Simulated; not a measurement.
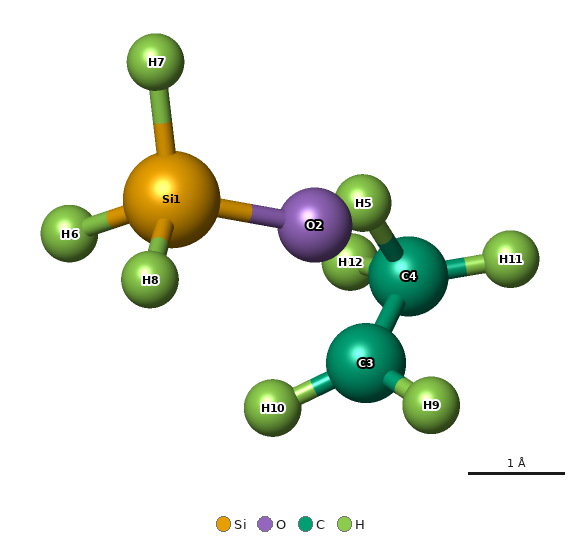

**Figure 1.** The structure as given in the input (ball-and-stick view, seen at a tilt; atoms are numbered from 1 in the order of the input).

# Single-point calculation, with input and output: C₂H₈OSi

- system: C₂H₈OSi
- method: RKS PBE0-D4/def2-TZVPP

The geometry is a transition state. The reaction was set up to form O2–H5 and to break O2–C3 and C4–H5 (atoms counted from 1 in the order of the input); sticks are drawn by distance alone. The geometry comes from this level: PBE0-D4/def2-TZVP.

## The program's output
```
Functional definition: PBE0
  name "PBE0"
  cite "Adamo & Barone, J. Chem. Phys. 110, 6158 (1999) doi:10.1063/1.478522"
  cite "Perdew, Burke & Ernzerhof, Phys. Rev. Lett. 77, 3865 (1996) doi:10.1103/PhysRevLett.77.3865"
  parent pbe
  parameter a = 0.25
  parameter kappa = 0.804
  parameter beta = 0.06672455060314922
  exchange = (1 - a)*pbe_x(kappa = kappa, mu = beta*pi^2/3) + a*exact_x
  correlation = pbe_c(beta = beta)
1274 factors; their error is unknown
mean field evaluation 1: about -12113.3355 eV, gradient 6.1e1 eV
mean field evaluation 2: about -12101.3123 eV, gradient 9.9e1 eV
mean field evaluation 4: about -12120.5801 eV, gradient 5.3e0 eV
mean field evaluation 8: about -12120.6450 eV, gradient 3.3e-2 eV
mean field evaluation 16: about -12120.6559 eV, gradient 6.9e-5 eV
mean field -12120.65586631 eV, -445.4258874114 hartree, gradient 6.9e-5 eV, S^2 0.000000; 0 other end points of the search recorded, 0 dependent functions left out
reference -12120.65589953 eV, -445.4258886319 hartree; 21, 21 occupied and 226, 226 virtual orbitals, 1274 factors
Total energy: -12120.82812832 eV, -445.4322179235 hartree
```

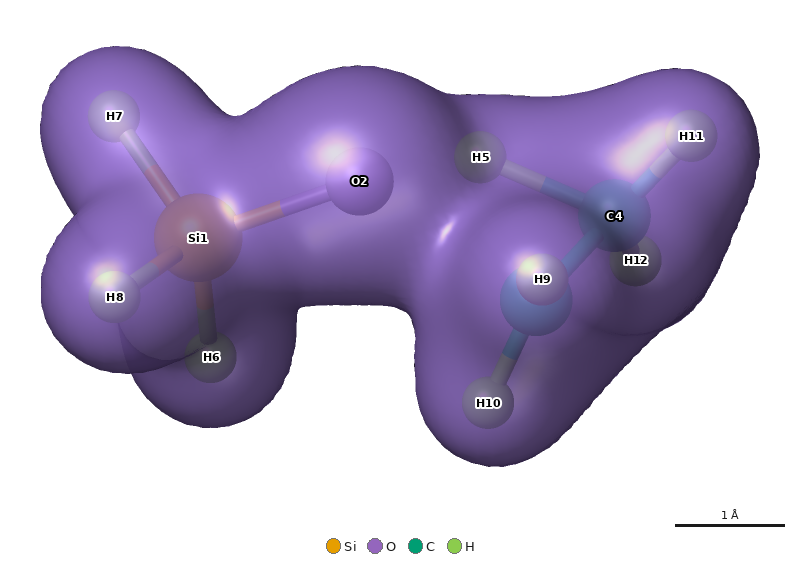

**Figure 2.** Isosurface of the total electron density at 0.2 e/Å³ (purple), seen at an oblique angle. At this value the surface is in one piece. On the grid the lowest density along these lines, outside the cores, is 0.86 e/Å³ (O···H, 1.32 Å), 2.1 e/Å³ (C–C, 1.40 Å), 1 e/Å³ (Si–O, 1.64 Å) and 2 e/Å³ (C–H, 1.08 Å).

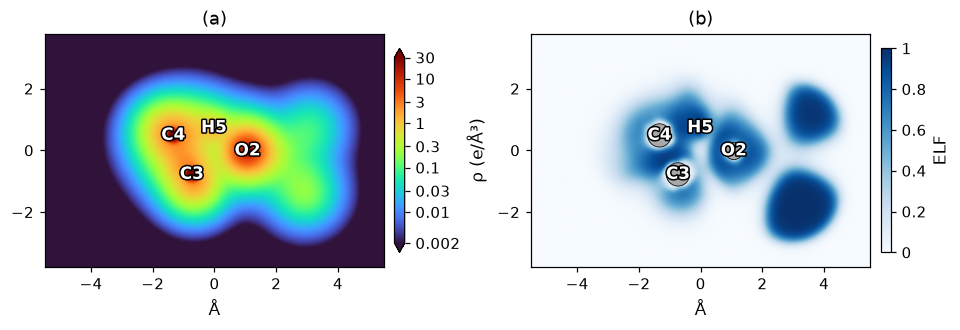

**Figure 3.** (a) electron density; (b) ELF on the plane of atoms C3, C4 and H5. Grey discs, where drawn, cover atomic cores.

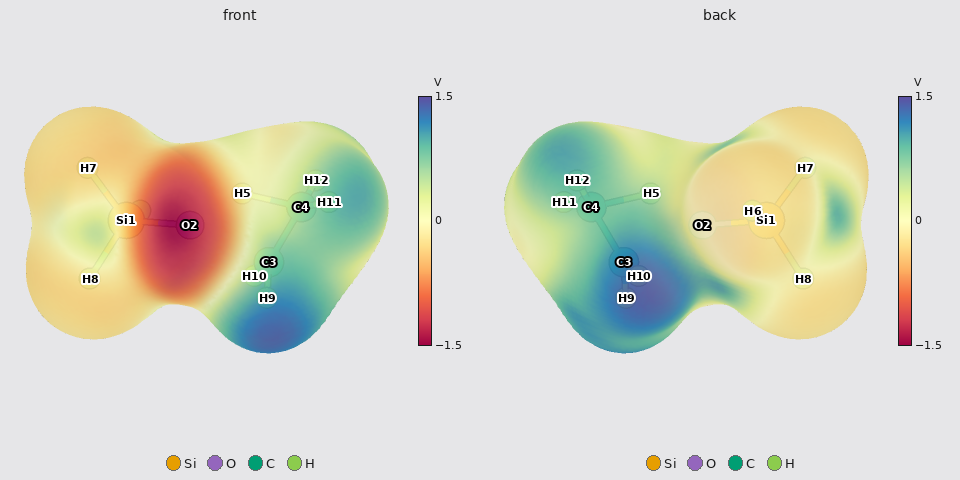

**Figure 4.** The molecular electrostatic potential painted on the density surface at 0.002 e/bohr³, seen at a tilt and from behind; the colour scale runs from red (negative) to blue (positive).

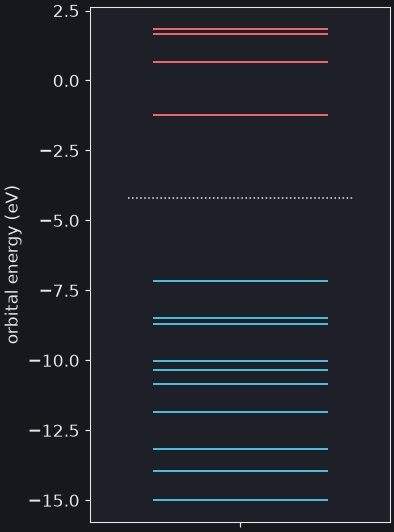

**Figure 5.** Orbital energies near the frontier; the dotted line parts filled from empty levels, and levels within 0.02 eV of each other stand side by side. Highest filled −7.16 eV, lowest empty −1.22 eV, 5.94 eV apart.

This output came from the following input.

## Input
```yaml
crystal:
  periodic: [false, false, false]
  atoms:
    - {symbol: Si, position_ang: [0.325256, 0.814918, 1.795677]}
    - {symbol: O, position_ang: [0.761315, 0.179160, 0.347963]}
    - {symbol: C, position_ang: [-0.258382, -1.095111, -0.743684]}
    - {symbol: C, position_ang: [-0.286694, -0.229401, -1.842501]}
    - {symbol: H, position_ang: [0.361910, 0.449058, -0.880924]}
    - {symbol: H, position_ang: [-1.152679, 1.039537, 1.859924]}
    - {symbol: H, position_ang: [1.001165, 2.122027, 2.020157]}
    - {symbol: H, position_ang: [0.680829, -0.107296, 2.910639]}
    - {symbol: H, position_ang: [0.491943, -1.869274, -0.650166]}
    - {symbol: H, position_ang: [-1.108571, -1.179966, -0.076821]}
    - {symbol: H, position_ang: [0.395865, -0.408060, -2.664942]}
    - {symbol: H, position_ang: [-1.211957, 0.284410, -2.075522]}
basis:
  gaussian: {orbitals: def2-TZVPP}
hamiltonian: {xc: pbe0, dispersion: d4}
output: {orbitals: {seedname: orbitals}}
```

Launched with:
```bash
dft run in.yaml --threads 4 --pin off --events-out ev --progress --plain --max-ram 9574MiB
```

## Summary

- outcome: converged
- total energy: −12120.8281 eV
- mean-field energy: −12120.6559 eV
- dispersion energy: −0.1722 eV
- SCF solution under orbital rotations: stable
- HOMO: −7.16 eV
- LUMO: −1.22 eV
- hardware: 4 threads of Arm Neoverse V1, 23 GiB of memory available, shared host
- wall time: 2.6 s (CPU time 9.5 s)
- peak memory: 0.52 GiB
